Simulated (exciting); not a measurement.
## F K-edge absorption of TlF, all-electron BSE

Aim: the F K absorption edge of TlF with the electron–hole interaction treated explicitly, and what each term of the kernel does.

Main program and level: exciting sodium; X-ray absorption, core-level Bethe-Salpeter equation, exchange and statically screened direct term, Tamm-Dancoff, all-electron LAPW+lo LDA.

The database entry behind the starting cell is an old determination (1935), so it need not match the best structure at ambient conditions.

### Step 1. The structure

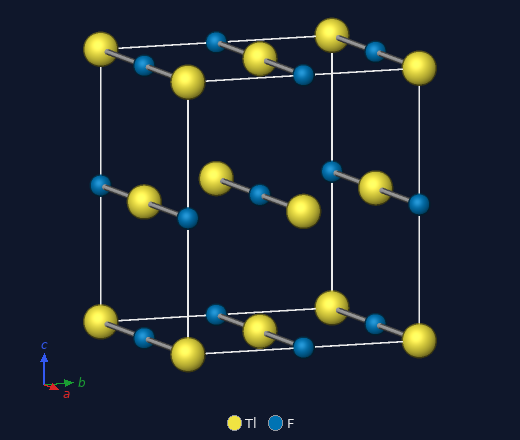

The starting structure, seen slightly off an axis (thallium yellow, fluorine blue). This picture shows the conventional cell, with its axes. Some periodic images of atoms are drawn too.

Coordinates:

```xyz
2
Lattice="0.0000 2.7475 3.0400 2.5900 0.0000 3.0400 2.5900 2.7475 0.0000" Properties=species:S:1:pos:R:3 pbc="T T T"
Tl    0.0000    0.0000    0.0000
F     2.5900    2.7475    3.0400
```

Differences between curves are given as r.m.s. difference over r.m.s. height.

### Step 2. The self-consistent potential

The species files are the program's own, with muffin-tin radii set in the input.

input.xml

```
<input>
  <title>TlF</title>
  <structure speciespath="." autormt="false" epslat="1.0e-5">
    <crystal>
      <basevect>0.0000000000 5.1920225265 5.7447674178</basevect>
      <basevect>4.8943906619 0.0000000000 5.7447674178</basevect>
      <basevect>4.8943906619 5.1920225265 0.0000000000</basevect>
    </crystal>
    <species speciesfile="Tl.xml" rmt="2.300">
      <atom coord="0.0000000000 0.0000000000 0.0000000000"/>
    </species>
    <species speciesfile="F.xml" rmt="2.300">
      <atom coord="0.5000000000 0.5000000000 0.5000000000"/>
    </species>
  </structure>
  <groundstate do="fromscratch" xctype="LDA_PW" ngridk="4 4 4" rgkmax="7" gmaxvr="14" nempty="8" swidth="0.001" maxscl="100" epsengy="1e-5"/>
</input>
```

Run with:

```bash
> OMP_NUM_THREADS=1 mpirun -n 2 exciting
```

Log:

```text
EXCITING SODIUM started
********************************************************************************
* Ground-state run starting from atomic densities                              *
********************************************************************************
+ Starting initialization                                                      +
 Lattice vectors (cartesian) :
      0.0000000000      5.1920225265      5.7447674178
      4.8943906619      0.0000000000      5.7447674178
      4.8943906619      5.1920225265      0.0000000000
 Reciprocal lattice vectors (cartesian) :
     -0.6418761539      0.6050807056      0.5468615916
      0.6418761539     -0.6050807056      0.5468615916
      0.6418761539      0.6050807056     -0.5468615916
 Unit cell volume                           :     291.9696070317
 Brillouin zone volume                      :       0.8495754608
 Species :    1 (Tl)
     parameters loaded from                 :    Tl.xml
     name                                   :    thallium
     nuclear charge                         :     -81.00000000
     electronic charge                      :      81.00000000
     atomic mass                            :  372567.96410000
     muffin-tin radius                      :       2.30000000
     # of radial points in muffin-tin       :     600
     atomic positions (lattice) :
       1 :   0.00000000  0.00000000  0.00000000
 Species :    2 (F)
     parameters loaded from                 :    F.xml
     name                                   :    fluorine
     nuclear charge                         :      -9.00000000
     electronic charge                      :       9.00000000
     atomic mass                            :   34631.97043000
     muffin-tin radius                      :       2.30000000
     # of radial points in muffin-tin       :     250
     atomic positions (lattice) :
       1 :   0.50000000  0.50000000  0.50000000
 Total number of atoms per unit cell        :       2
 Spin treatment                             :    spin-unpolarised
 Number of Bravais lattice symmetries       :       8
 Number of crystal symmetries               :       8
 k-point grid                               :       4    4    4
 Total number of k-points                   :      18
 k-point set is reduced with crystal symmetries
 R^MT_min * |G+k|_max (rgkmax)              :       7.00000000
 Species with R^MT_min                      :       1 (Tl)
 Maximum |G+k| for APW functions            :       3.04347826
 Maximum |G| for potential and density      :      14.00000000
 G-vector grid sizes                        :      36    36    32
 Total number of G-vectors                  :   13479
 Maximum angular momentum used for
     APW functions                          :       8
     computing H and O matrix elements      :       8
     potential and density                  :       8
     inner part of muffin-tin               :       2
 Total nuclear charge                       :     -90.00000000
 Total electronic charge                    :      90.00000000
 Total core charge                          :      64.00000000
 Total valence charge                       :      26.00000000
 Number of empty states                     :       8
 Total number of valence states             :      22
 Maximum Hamiltonian size                   :     168
 Maximum number of plane-waves              :     146
 Total number of local-orbitals             :      22
 Exchange-correlation type                  :       3
     Perdew-Wang, Phys. Rev. B 45, 13244 (1992)
 Smearing scheme                            :    Gaussian
 Smearing width                             :       0.00100000
 Using multisecant Broyden potential mixing
+ Ending initialization                                                        +
********************************************************************************
* Groundstate module started                                                   *
********************************************************************************
 Output level for this task is set to normal
+ Self-consistent loop started                                                 +
 Density and potential initialised from atomic data
+ SCF iteration number :    1                                                  +
 Total energy                               :    -20367.48771166
 _______________________________________________________________
 Fermi energy                               :         0.08514065
 Kinetic energy                             :     23602.31281252
 Coulomb energy                             :    -43588.94866490
 Exchange energy                            :      -371.68310146
 Correlation energy                         :        -9.16875783
 DOS at Fermi energy (states/Ha/cell)       :         0.00000000
 Electron charges :
     core                                   :        64.00000000
     core leakage                           :         0.00072878
     valence                                :        26.00000000
     interstitial                           :         2.17331238
     charge in muffin-tin spheres :
                  atom     1    Tl          :        78.20174701
                  atom     2     F          :         9.62494061
     total charge in muffin-tins            :        87.82668762
     total charge                           :        90.00000000
 Estimated fundamental gap                  :         0.11395783
        valence-band maximum at    3      0.5000  0.0000  0.0000
     conduction-band minimum at    3      0.5000  0.0000  0.0000
[... further iterations ...]
| Convergence targets achieved. Performing final SCF iteration                 +
 Total energy                               :    -20376.92297301
 _______________________________________________________________
 Fermi energy                               :         0.08669563
 Kinetic energy                             :     23594.06722205
 Coulomb energy                             :    -43590.32707016
 Exchange energy                            :      -371.50358100
 Correlation energy                         :        -9.15954389
 DOS at Fermi energy (states/Ha/cell)       :         0.00000000
 Electron charges :
     core                                   :        64.00000000
     core leakage                           :         0.00071676
     valence                                :        26.00000000
     interstitial                           :         2.34893221
     charge in muffin-tin spheres :
                  atom     1    Tl          :        78.32374350
                  atom     2     F          :         9.32732429
     total charge in muffin-tins            :        87.65106779
     total charge                           :        90.00000000
 Estimated fundamental gap                  :         0.06596421
        valence-band maximum at    3      0.5000  0.0000  0.0000
     conduction-band minimum at    3      0.5000  0.0000  0.0000
+ Self-consistent loop stopped                                                 +
 STATE.OUT is written
********************************************************************************
* Groundstate module stopped                                                   *
********************************************************************************
 Total time spent (seconds)                 :        18.00
- CAUTION! Warnings have been written in file WARNING.OUT !                    -
| EXCITING SODIUM stopped                                                      =
```

The job ended after 20 s (2 MPI ranks of Arm Neoverse V1, shared host).

The warnings file holds hints only, no warning.

The mesh shows a gap of 1.79 eV. Core levels (Dirac, from the valence top):

```
atom  level  energy (eV)
   F  1s1/2       -648.6
```

### Step 3. A richer basis for the empty states

Each species file gets more local orbitals, built from u and its energy derivative at 0.15 Ha and u at 0.9 Ha.

input.xml is that of step 2.

SPECIES.xml, added lines

```
<lo l="L">  <!-- L = 0, 1, 2, and 3 from Cs on -->
  <wf matchingOrder="0" trialEnergy="0.1500" searchE="false"/>
  <wf matchingOrder="1" trialEnergy="0.1500" searchE="false"/>
  <wf matchingOrder="0" trialEnergy="0.9000" searchE="false"/>
</lo>
```

Run with:

```bash
> OMP_NUM_THREADS=1 mpirun -n 2 exciting
```

Log:

```text
EXCITING SODIUM started
********************************************************************************
* Ground-state run starting from atomic densities                              *
********************************************************************************
+ Starting initialization                                                      +
[... lattice and species ...]
 Spin treatment                             :    spin-unpolarised
 Number of Bravais lattice symmetries       :       8
[...]
+ Self-consistent loop stopped                                                 +
 STATE.OUT is written
********************************************************************************
* Groundstate module stopped                                                   *
********************************************************************************
 Total time spent (seconds)                 :        19.95
- CAUTION! Warnings have been written in file WARNING.OUT !                    -
| EXCITING SODIUM stopped                                                      =
[key lines of the parts left out:]
Total energy                               :    -20376.92346154
Fermi energy                               :         0.08706798
```

Wall time 21 s (2 MPI ranks).

Against the first ground state the total energy moves by -7 meV an atom and the gap by -0.01 eV.

(Continued in part 2 of 3.)

[Banner, clock and machine lines of the logs are left out without a mark of their own.]

[Logs are printed without paths, hosts, clocks, repeated set-up lines and the standing remarks that a program may print on its own settings, such as how far it seeks lower states.]

[Hosts, paths, dates, database ids (printed as entryN), source tags and the programs' standing remarks are cut or masked in the printed files.]
